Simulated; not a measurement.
## The substitutional impurity Tl_Zn in ZnS (F-43m) at charge +1

Aim: the structure, spin and electronic states of Tl_Zn in ZnS (F-43m) with charge +1. The model is a cell of 54 host atoms with 1 Zn taken out and 1 Tl put in.

Method: plane-wave PAW DFT, r2SCAN; relaxation and single points of a defect supercell at fixed charge in a uniform background.

### 1. Starting point

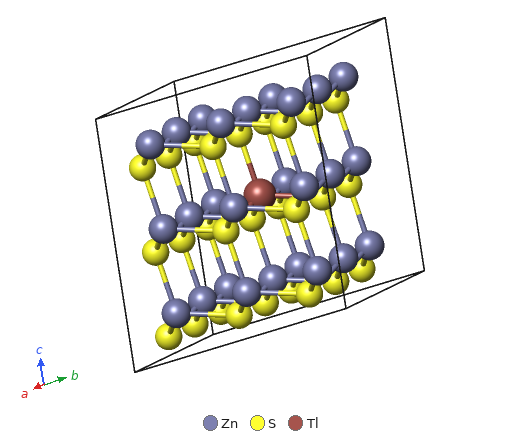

The cell as given, slightly off an axis (zinc blue, sulfur yellow, thallium brown).

The cell holds 54 atoms: 26 Zn, 27 S and 1 Tl. Cell: a = 11.435 Å, b = 11.435 Å, c = 11.435 Å, α = 60.0°, β = 60.0°, γ = 60.0°. It derives from ZnS (space group F-43m). Nearest the centre at fractional (0.667, 0.333, 0.667): Tl47 at 0.00 Å, S22 at 2.33 Å, S40 at 2.33 Å, S24 at 2.33 Å, S28 at 2.33 Å, Zn43 at 3.81 Å, Zn35 at 3.81 Å, Zn11 at 3.81 Å. The cell carries charge +1.

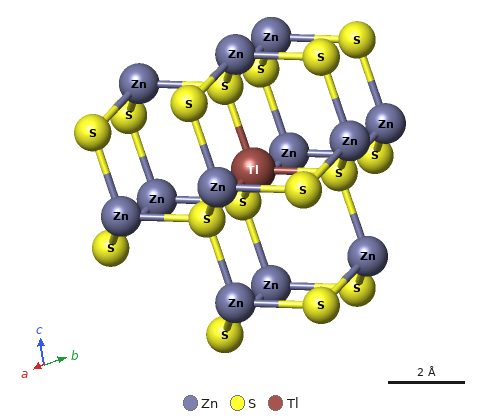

The atoms within 5 Å of the centre.

Known beforehand: the electronic dielectric constant, 6.09, and the static one, 9.21, computed on the host (DFPT, PBEsol, on the r2SCAN cell), and a cell off the functional's own equilibrium shifts the ionic part.

The cell's shortest repeat is 11.4 Å.

### 2. Geometry, r2SCAN

Random displacements of about 0.05 Å break the site symmetry at the start, so that the relaxation can reach a distorted minimum if there is one. Forces are taken at one point at (¼, ¼, ¼). The cell holds 1 electron fewer than the neutral one, with a uniform background that keeps it neutral on the whole.

Input file qp1.relax/input.yaml:

```yaml
crystal:
  lattice:
    - [0.0, 8.08548368, 8.08548368]
    - [8.08548368, 0.0, 8.08548368]
    - [8.08548368, 8.08548368, 0.0]
  atoms:
    - { symbol: Zn, position: [0.0, 0.0, 0.0] }
    - { symbol: S, position: [0.25, 0.25, 0.25] }
    - { symbol: Zn, position: [0.0, 0.0, 0.33333333] }
    - { symbol: S, position: [0.25, 0.25, 0.58333333] }
    - { symbol: Zn, position: [0.0, 0.0, 0.66666667] }
    - { symbol: S, position: [0.25, 0.25, 0.91666667] }
    - { symbol: Zn, position: [0.0, 0.33333333, 0.0] }
    - { symbol: S, position: [0.25, 0.58333333, 0.25] }
    - { symbol: Zn, position: [0.0, 0.33333333, 0.33333333] }
    - { symbol: S, position: [0.25, 0.58333333, 0.58333333] }
    - { symbol: Zn, position: [0.0, 0.33333333, 0.66666667] }
    - { symbol: S, position: [0.25, 0.58333333, 0.91666667] }
    - { symbol: Zn, position: [0.0, 0.66666667, 0.0] }
    - { symbol: S, position: [0.25, 0.91666667, 0.25] }
    - { symbol: Zn, position: [0.0, 0.66666667, 0.33333333] }
    - { symbol: S, position: [0.25, 0.91666667, 0.58333333] }
    - { symbol: Zn, position: [0.0, 0.66666667, 0.66666667] }
    - { symbol: S, position: [0.25, 0.91666667, 0.91666667] }
    - { symbol: Zn, position: [0.33333333, 0.0, 0.0] }
    - { symbol: S, position: [0.58333333, 0.25, 0.25] }
    - { symbol: Zn, position: [0.33333333, 0.0, 0.33333333] }
    - { symbol: S, position: [0.58333333, 0.25, 0.58333333] }
    - { symbol: Zn, position: [0.33333333, 0.0, 0.66666667] }
    - { symbol: S, position: [0.58333333, 0.25, 0.91666667] }
    - { symbol: Zn, position: [0.33333333, 0.33333333, 0.0] }
    - { symbol: S, position: [0.58333333, 0.58333333, 0.25] }
    - { symbol: Zn, position: [0.33333333, 0.33333333, 0.33333333] }
    - { symbol: S, position: [0.58333333, 0.58333333, 0.58333333] }
    - { symbol: Zn, position: [0.33333333, 0.33333333, 0.66666667] }
    - { symbol: S, position: [0.58333333, 0.58333333, 0.91666667] }
    - { symbol: Zn, position: [0.33333333, 0.66666667, 0.0] }
    - { symbol: S, position: [0.58333333, 0.91666667, 0.25] }
    - { symbol: Zn, position: [0.33333333, 0.66666667, 0.33333333] }
    - { symbol: S, position: [0.58333333, 0.91666667, 0.58333333] }
    - { symbol: Zn, position: [0.33333333, 0.66666667, 0.66666667] }
    - { symbol: S, position: [0.58333333, 0.91666667, 0.91666667] }
    - { symbol: Zn, position: [0.66666667, 0.0, 0.0] }
    - { symbol: S, position: [0.91666667, 0.25, 0.25] }
    - { symbol: Zn, position: [0.66666667, 0.0, 0.33333333] }
    - { symbol: S, position: [0.91666667, 0.25, 0.58333333] }
    - { symbol: Zn, position: [0.66666667, 0.0, 0.66666667] }
    - { symbol: S, position: [0.91666667, 0.25, 0.91666667] }
    - { symbol: Zn, position: [0.66666667, 0.33333333, 0.0] }
    - { symbol: S, position: [0.91666667, 0.58333333, 0.25] }
    - { symbol: Zn, position: [0.66666667, 0.33333333, 0.33333333] }
    - { symbol: S, position: [0.91666667, 0.58333333, 0.58333333] }
    - { symbol: Tl, position: [0.66666667, 0.33333333, 0.66666667] }
    - { symbol: S, position: [0.91666667, 0.58333333, 0.91666667] }
    - { symbol: Zn, position: [0.66666667, 0.66666667, 0.0] }
    - { symbol: S, position: [0.91666667, 0.91666667, 0.25] }
    - { symbol: Zn, position: [0.66666667, 0.66666667, 0.33333333] }
    - { symbol: S, position: [0.91666667, 0.91666667, 0.58333333] }
    - { symbol: Zn, position: [0.66666667, 0.66666667, 0.66666667] }
    - { symbol: S, position: [0.91666667, 0.91666667, 0.91666667] }
  host:
    repeats: [3, 3, 3]
    atoms:
      - { symbol: Zn, position: [0.0, 0.0, 0.0] }
      - { symbol: S, position: [0.75, 0.75, 0.75] }
total_charge: 1
basis:
  ecutwfc: 500
  xc_grid: 2
hamiltonian:
  xc: r2scan
  pseudopotentials: { kind: paw, paw: { folder: soft_1 } }
kpoints:
  mp_grid: { grid: [1, 1, 1], shift: [0.25, 0.25, 0.25] }
scf:
  occupations: { method: fixed }
  max_iter: 60
output:
  forces: true
  charged_corrections:
    epsilon: 6.09
    static_epsilon: 9.21
    defect_position: [0.666667, 0.333333, 0.666667]
relax:
  f_tol: 0.02
  max_steps: 80
  random_displacement: { amplitude: 0.05, seed: 2330 }
checkpoint:
  write: "../qp1.relax.run"
  compress: false
  write_wavefunctions: true
  write_every: 100000
```

Launch:

```console
> dft run input.yaml --threads 4 --pin off --max-ram 15073MiB --backend cpu --events-out ev --progress --plain --runs-dir out
```

Numbers of over 12 decimals in the logs are rounded to 6 here.

The program printed:

```text
[... repeated set-up lines and file paths are left out, and long positions are rounded to six places ...]
Engine: dft, aarch64-unknown-linux-gnu
Pseudopotentials: kind: paw
Pseudopotential: Zn, paw, valence charge 12, recommended cutoff 500 eV (meta_gga), soft_1/Zn.paw
Pseudopotential: S, paw, valence charge 6, recommended cutoff 500 eV (meta_gga), soft_1/S.paw
Pseudopotential: Tl, paw, valence charge 13, recommended cutoff 500 eV (meta_gga), soft_1/Tl.paw
Functional definition: r2SCAN
  parameter k0 = 0.174
  parameter k1 = 0.065
  parameter a1 = 4.9479
  exchange = r2scan_x(k0 = k0, k1 = k1, a1 = a1)
  correlation = r2scan_c
Crystal: 54 atoms, lattice volume = 1057.178 Å³
Basis set: ecut = 500 eV, 26813 PW (Γ), exchange–correlation on 180×180×180 points (8 copies of the dense FFT grid, shifted against one another)
Bands: 297, of which v1, the nominal top of the filled ones, is band 243 counted from 1 (242 counted from 0)
Symmetry: 1 space group operations
k-points: 1
Non-local potential: Zn, projectors of the file, l = 0: 2, l = 1: 2, l = 2: 3, l = 3: 1
Non-local potential: S, projectors of the file, l = 0: 2, l = 1: 2, l = 2: 1
Non-local potential: Tl, projectors of the file, l = 0: 2, l = 1: 2, l = 2: 2, l = 3: 1
PAW form: soft (Blöchl's): semilocal exchange-correlation on the pseudo side does not see the compensation charge
PAW frozen core: Zn, regenerated for the run's functional (the file was generated under x = pbe(κ = 0.804, μ = 0.219515), c = pbe(β = 0.066725))
PAW frozen core: S, regenerated for the run's functional (the file was generated under x = pbe(κ = 0.804, μ = 0.219515), c = pbe(β = 0.066725))
PAW frozen core: Tl, regenerated for the run's functional (the file was generated under x = pbe(κ = 0.804, μ = 0.219515), c = pbe(β = 0.066725))
PAW one-centre angular grid: Zn, 590 points (default); XC on 160 Gauss nodes
PAW one-centre angular grid: S, 302 points (default); XC on 160 Gauss nodes
PAW one-centre angular grid: Tl, 590 points (default); XC on 160 Gauss nodes
Initial density: superposition of atomic densities (chi_scale 0.1, normalization cell, long waves kept (reshape's long-wave potential 0.07 eV rms))
Initial wavefunctions: pseudopotential atomic-orbital guess
Functional: x = r2scan, c = r2scan; τ floored in thin density (d = 2e-4 eV/Å³)
SCF iter   1: F=—  HF=-122441.572849 eV  |F-HF|=—  |Δ(HF+E_count)|=         —  Δρ=6.03e-2  dr2=2.08e1  dr2_τ=4.40e-1  ethr=3.10e-3  ⟨swp⟩=5.0  Hψ=1084  notcnv=0  defer=51
preconditioner: auto → Resta (q_TF=auto, 2.397 Å⁻¹)  ε∞=5.3  [insulator: Δε(μ)=2.872 eV  Ē_g=12.136 eV  n_scr=258 (ndim 8)  ℏωp=25.2 eV  f_vac=0.000  ε∞_Penn≈5.3]
SCF iter   2: F=—  HF=-122438.437695 eV  |F-HF|=—  |Δ(HF+E_count)|=    3.14e0  Δρ=1.89e-2  dr2=3.22e0  dr2_τ=5.23e-2  ethr=3.10e-3  ⟨swp⟩=2.0  Hψ=538  notcnv=0  defer=50
SCF iter   3: F=—  HF=-122438.428580 eV  |F-HF|=—  |Δ(HF+E_count)|=   9.11e-3  Δρ=1.35e-2  dr2=1.40e0  dr2_τ=1.27e-2  ethr=6.63e-4  ⟨swp⟩=2.0  Hψ=541  notcnv=0  defer=51
SCF iter   4: F=—  HF=-122438.422898 eV  |F-HF|=—  |Δ(HF+E_count)|=   5.68e-3  Δρ=4.28e-3  dr2=1.20e-1  dr2_τ=1.29e-3  ethr=2.89e-4  ⟨swp⟩=2.0  Hψ=463  notcnv=0  defer=52
SCF iter   5: F=—  HF=-122438.449227 eV  |F-HF|=—  |Δ(HF+E_count)|=   2.63e-2  Δρ=1.27e-3  dr2=9.14e-3  dr2_τ=3.72e-4  ethr=2.47e-5  ⟨swp⟩=2.0  Hψ=569  notcnv=0  defer=52
SCF iter   6: F=—  HF=-122438.450329 eV  |F-HF|=—  |Δ(HF+E_count)|=   1.10e-3  Δρ=5.80e-4  dr2=2.03e-3  dr2_τ=2.03e-5  ethr=1.88e-6  ⟨swp⟩=2.0  Hψ=468  notcnv=0  defer=52
SCF iter   7: F=—  HF=-122438.450816 eV  |F-HF|=—  |Δ(HF+E_count)|=   4.87e-4  Δρ=3.31e-4  dr2=6.85e-4  dr2_τ=8.14e-6  ethr=4.19e-7  ⟨swp⟩=2.0  Hψ=461  notcnv=0  defer=52
SCF iter   8: F=—  HF=-122438.450593 eV  |F-HF|=—  |Δ(HF+E_count)|=   2.23e-4  Δρ=8.04e-5  dr2=2.88e-5  dr2_τ=7.09e-7  ethr=1.41e-7  ⟨swp⟩=2.0  Hψ=461  notcnv=0  defer=52
SCF iter   9: F=-122438.450617 eV  HF=-122438.450617 eV  |F-HF|=1.59e-7  |Δ(HF+E_count)|=   2.45e-5  Δρ=1.64e-5  dr2=2.00e-6  dr2_τ=1.38e-7  ethr=2.06e-9  ⟨swp⟩=5.0  Hψ=1188  notcnv=0
SCF 1 converged in 9 iterations: F = -122438.450617 eV  dr2 = 2.00e-6
  greatest PAW one-centre occupation: 0.984 electrons in one spin orbital (limit 2), on the Zn atom at site 40 (counted from 0), in its partial waves of l = 2
relax step   1: F+E_penalty+E_count = -122438.45061708 eV  Δ(F+E_penalty+E_count) = +0.000e0 eV  max|allowed force component| = 2.478e0 eV/Å  Δτ_max = 0.0000 Å  (9 SCF iters, dr2 threshold 1.00e-5 eV, accepted)
[... the SCF cycles and remarks between the steps are left out from here to the last step ...]
relax step   2: F+E_penalty+E_count = -122439.96212479 eV  Δ(F+E_penalty+E_count) = -1.512e0 eV  max|allowed force component| = 4.184e-1 eV/Å  Δτ_max = 0.1962 Å  (6 SCF iters, dr2 threshold 1.00e-4 eV, accepted)
relax step   3: F+E_penalty+E_count = -122440.18744119 eV  Δ(F+E_penalty+E_count) = -2.253e-1 eV  max|allowed force component| = 7.893e-2 eV/Å  Δτ_max = 0.0711 Å  (7 SCF iters, dr2 threshold 1.09e-5 eV, accepted)
relax step   4: F+E_penalty+E_count = -122440.19199902 eV  Δ(F+E_penalty+E_count) = -4.558e-3 eV  max|allowed force component| = 6.891e-2 eV/Å  Δτ_max = 0.0311 Å  (8 SCF iters, accepted)
relax step   5: F+E_penalty+E_count = -122440.19287427 eV  Δ(F+E_penalty+E_count) = -8.752e-4 eV  max|allowed force component| = 7.446e-2 eV/Å  Δτ_max = 0.0314 Å  (7 SCF iters, accepted)
relax step   6: F+E_penalty+E_count = -122440.19424857 eV  Δ(F+E_penalty+E_count) = -1.374e-3 eV  max|allowed force component| = 1.066e-2 eV/Å  Δτ_max = 0.0103 Å  (5 SCF iters, dr2 threshold 4.23e-6 eV, accepted)
iter 1 solved again at ethr=2.55e-10 eV; its pass at ethr=3.10e-3 eV (dr2=1.24e-6 eV) is discarded
SCF iter   1: F=—  HF=-122440.194249 eV  |F-HF|=—  |Δ(HF+E_count)|=         —  Δρ=9.64e-6  dr2=1.24e-6  dr2_τ=2.23e-8  ethr=2.55e-10  ⟨swp⟩=1.0  Hψ=753  notcnv=0  defer=52
SCF iter   2: F=—  HF=-122440.194249 eV  |F-HF|=—  |Δ(HF+E_count)|=   3.26e-8  Δρ=5.72e-6  dr2=5.35e-7  dr2_τ=5.52e-9  ethr=2.55e-10  ⟨swp⟩=2.0  Hψ=382  notcnv=0  defer=52
SCF iter   3: F=—  HF=-122440.194249 eV  |F-HF|=—  |Δ(HF+E_count)|=   1.38e-7  Δρ=4.58e-6  dr2=1.71e-7  dr2_τ=2.23e-9  ethr=1.10e-10  ⟨swp⟩=2.0  Hψ=491  notcnv=0  defer=52
SCF iter   4: F=-122440.194249 eV  HF=-122440.194249 eV  |F-HF|=1.15e-9  |Δ(HF+E_count)|=   1.34e-8  Δρ=8.70e-7  dr2=1.11e-8  dr2_τ=1.27e-10  ethr=2.06e-11  ⟨swp⟩=5.0  Hψ=1116  notcnv=0
SCF 7 converged in 4 iterations: F = -122440.194249 eV  dr2 = 1.11e-8
relax step   7: F+E_penalty+E_count = -122440.19424898 eV  Δ(F+E_penalty+E_count) = -4.071e-7 eV  max|allowed force component| = 1.067e-2 eV/Å  Δτ_max = 0.0000 Å  (4 SCF iters, accepted)
NSCF: frozen V_eff on 1 k-points
the band table was solved once a step of the walk had ended and its energy, with any forces and stress, was formed, with the checks that follow a solve (1331 applications of the Hamiltonian). They found nothing against the state; [...]
iter 1 solved again at ethr=2.28e-12 eV; its pass at ethr=3.10e-3 eV (dr2=1.11e-8 eV) is discarded
SCF iter   1: F=—  HF=-122440.194249 eV  |F-HF|=—  |Δ(HF+E_count)|=         —  Δρ=8.70e-7  dr2=1.11e-8  dr2_τ=1.27e-10  ethr=2.28e-12  ⟨swp⟩=2.0  Hψ=1065  notcnv=0
SCF iter   2: F=-122440.194249 eV  HF=-122440.194249 eV  |F-HF|=1.02e-10  |Δ(HF+E_count)|=  3.64e-10  Δρ=5.51e-7  dr2=5.10e-9  dr2_τ=3.77e-11  ethr=2.28e-12  ⟨swp⟩=3.0  Hψ=728  notcnv=0
SCF 8 converged in 2 iterations: F = -122440.194249 eV  dr2 = 5.10e-9
NSCF: frozen V_eff on 1 k-points
the band table was solved once a step of the walk had ended and its energy, with any forces and stress, was formed, with the checks that follow a solve (902 applications of the Hamiltonian). They found nothing against the state; [...]
SCF converged after 2 iterations
Free energy (F): -122440.194249 eV
Harris-Foulkes:  -122440.194249 eV  (|F-HF|=1.02e-10)
Internal energy: -122440.194249 eV  (E = F + TS)
E sigma→0 (E₀):  -122440.194249 eV
Fermi energy:    5.738401 eV
--- Per-component energies (eV) ---
  E_band       = -3.480328
  E_kinetic    = 6926.574835
  E_local      = -60008.577242  (includes V_loc(G=0)·N_el)
  E_nonlocal   = 22728.156784
  E_hartree    = 22948.425023
  E_xc         = -4251.999339
  E_vxc        = -3863.914373  (∫ρ·V_xc dr)
  E_paw        = -76702.930720  (= ΣΔE_a)
  E_vpaw       = -11872.538736  (= ΣTr[D̂ρ^β])
  E_aug_tail   = 0.001809  (compensation charges beyond the density's cutoff)
  E_vtau       = 189.967059  (kinetic-family band-sum trace: ∫τ·v_τ [+ j·A + Jᵃ·Aᵃ] dr)
  E_ewald      = -34073.173212
  E_core_change = -6.672186  (= ΣΔE_core)
  E_smearing   = -0.000000  (= −TS)
  E_closure    = -0.000000  (closes the sum)
  E_deformation_potential = 12.126399  (in the stress; not in F)
  Σ components = -122440.194249   (vs F -122440.194249, Δ=0.00e0)
--- Forces (eV/Å), atoms counted from 1 ---
  atom   1  Zn     0.00048129    -0.00216219     0.00127588
  atom   2  S     -0.00001479     0.00182000     0.00194821
  [... 8 atoms left out ...]
  atom  11  Zn    -0.00072125    -0.00009304     0.00039172
  [... 10 atoms left out ...]
  atom  22  S      0.01069773     0.00259318     0.00926090
  [... 1 atom left out ...]
  atom  24  S      0.00582878     0.00022124    -0.00530669
  atom  25  Zn     0.00067173     0.00417050     0.00195053
  [... 2 atoms left out ...]
  atom  28  S     -0.00294688    -0.00346304    -0.00318881
  [... 6 atoms left out ...]
  atom  35  Zn    -0.00115966     0.00339487     0.00277757
  [... 4 atoms left out ...]
  atom  40  S     -0.00646998    -0.00038245     0.00785190
  [... 2 atoms left out ...]
  atom  43  Zn    -0.00027479     0.00034807     0.00041123
  [... 3 atoms left out ...]
  atom  47  Tl    -0.00289582    -0.00563665    -0.00566374
  [... 5 atoms left out ...]
  atom  53  Zn     0.00055822     0.00182766     0.00148257
  [... 1 atom left out ...]
  max |Σ_I F_I| component: 1.33e-3 eV/Å
--- Charged-cell corrections in eV (Makov–Payne, q = +1.000 e, ε = 9.210) ---
  F (periodic)     = -122440.194249  (uncorrected; the corrections below are reported, never added to it)
  E_corr1          = +0.221642  (monopole, q²α_M/2εL)
  F Makov-Payne    = -122439.972607  (F + E_corr1; no measured alignment; for a localised charge, not one spread in a band: unchecked)
  no potential alignment in this run, which stands beside a crystal: run the host's input off dft write-host-input, and read the two finished runs by dft place-levels (neither reads a slab, a wire or a sheet, whose cell leaves a vacuum)
--- Band table (eV) ---
  k-point 0: bands = ["-7.9837", "-7.7152", "-7.6257", "-7.6252", [... 289 left out ...] "12.8907", "13.0411", "13.0904", "13.0907"]
--- Relaxed structure (7 steps of the walk, 7 accepted, 0 SCFs on fresh bases) ---
  F+E_penalty+E_count = -122440.19424898 eV   max|allowed force component| = 1.067e-2 eV/Å
  atoms:
    - { symbol: Zn, position: [0.000960, -0.000849, 0.000352] }
    - { symbol: S, position: [0.251058, 0.249147, 0.250400] }
    [... 8 atoms left out ...]
    - { symbol: Zn, position: [0.002779, 0.335809, 0.669120] }
    [... 10 atoms left out ...]
    - { symbol: S, position: [0.575769, 0.241757, 0.575224] }
    [... 1 atom left out ...]
    - { symbol: S, position: [0.578860, 0.244824, 0.933690] }
    - { symbol: Zn, position: [0.326395, 0.335219, 0.002994] }
    [... 2 atoms left out ...]
    - { symbol: S, position: [0.578766, 0.600439, 0.578199] }
    [... 6 atoms left out ...]
    - { symbol: Zn, position: [0.326290, 0.669664, 0.668572] }
    [... 4 atoms left out ...]
    - { symbol: S, position: [0.934376, 0.244836, 0.578189] }
    [... 2 atoms left out ...]
    - { symbol: Zn, position: [0.669732, 0.335809, 0.002135] }
    [... 3 atoms left out ...]
    - { symbol: Tl, position: [0.665142, 0.331135, 0.664405] }
    [... 5 atoms left out ...]
    - { symbol: Zn, position: [0.669762, 0.668748, 0.669136] }
    [... 1 atom left out ...]
```

It took 3.6 min on 4 threads of Arm Neoverse V1, shared host; peak memory 2.9 GiB.

Relaxation path:

| step | energy less that of the first step (eV) | largest force component (eV/Å) |
| --- | --- | --- |
| 1 | 0.0000 | 2.4778 |
| 2 | -1.5115 | 0.4184 |
| 3 | -1.7368 | 0.0789 |
| 4 | -1.7414 | 0.0689 |
| 5 | -1.7423 | 0.0745 |
| 6 | -1.7436 | 0.0107 |
| 7 | -1.7436 | 0.0107 |

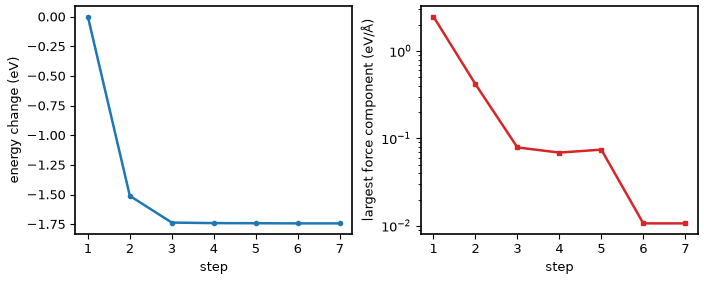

Energy and largest force along the relaxation.

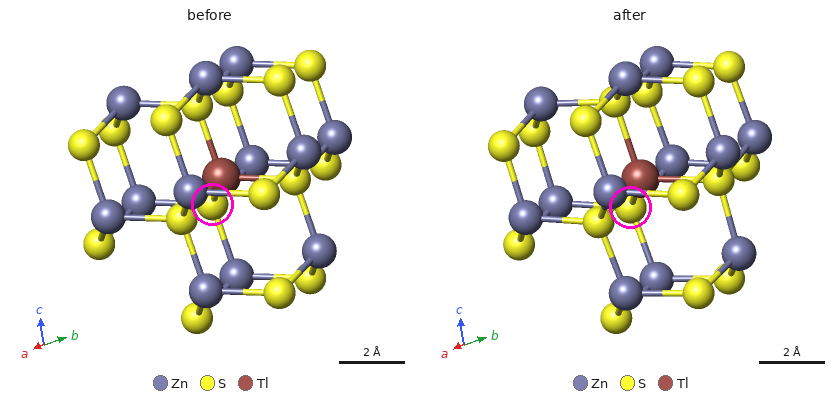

Before and after: the atoms that start within 5 Å of the centre. S22, which moves most, is ringed if it is among them.

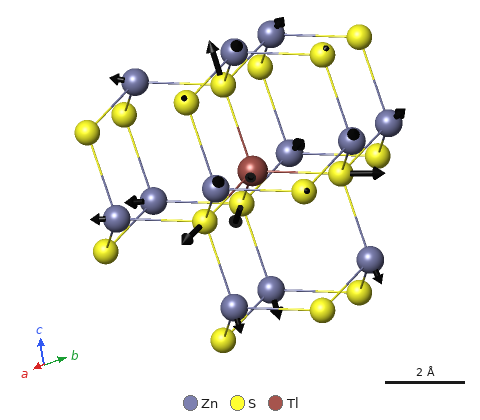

Displacements in the relaxation from the typed sites near the centre, exaggerated, the mean shift taken out; the longest in the cell stands for 0.22 Å.

The atoms that moved most (Å, from the sites as typed, ahead of the random displacement, the mean shift of all atoms taken out):

| atom | dx | dy | dz | length |
| --- | --- | --- | --- | --- |
| S22 | -0.128 | -0.128 | -0.129 | 0.222 |
| S28 | 0.101 | -0.080 | 0.100 | 0.163 |
| S40 | -0.079 | 0.101 | 0.100 | 0.163 |
| S24 | 0.100 | 0.100 | -0.079 | 0.162 |
| Zn29 | 0.036 | -0.061 | -0.062 | 0.095 |
| Zn41 | -0.062 | 0.036 | -0.062 | 0.094 |
| Zn45 | -0.061 | -0.061 | 0.036 | 0.093 |
| Zn11 | 0.044 | 0.041 | 0.041 | 0.073 |

The largest force component ends at 0.0107 eV/Å, within the tolerance of 0.02 eV/Å. The energy fell by 1.74 eV, counted from the randomly displaced start.

Neighbours of Tl47 at the end:

| atom | distance (Å) |
| --- | --- |
| S22 | 2.501 |
| S40 | 2.515 |
| S24 | 2.515 |
| S28 | 2.515 |
| Zn45 | 3.853 |
| Zn41 | 3.855 |
| Zn29 | 3.855 |
| Zn51 | 3.872 |
| Zn5 | 3.873 |
| Zn9 | 3.873 |
| Zn25 | 3.873 |
| Zn35 | 3.873 |
| Zn37 | 3.873 |
| Zn53 | 3.915 |
| Zn11 | 3.915 |
| Zn43 | 3.915 |

[end of part 1 of 2]

[Logs are printed without paths, hosts, clocks, repeated set-up lines and the standing remarks that a program may print on its own settings, such as how far it seeks lower states.]

[Hosts, paths, dates, database ids (printed as entryN), source tags and the programs' standing remarks are cut or masked in the printed files.]

[A defect's name tells the site on which it was built; relaxed atoms can leave that site.]

[For some hosts the program warned that the k-mesh of the response run may be too coarse for force constants and the static dielectric constant; such warnings are not shown here.]
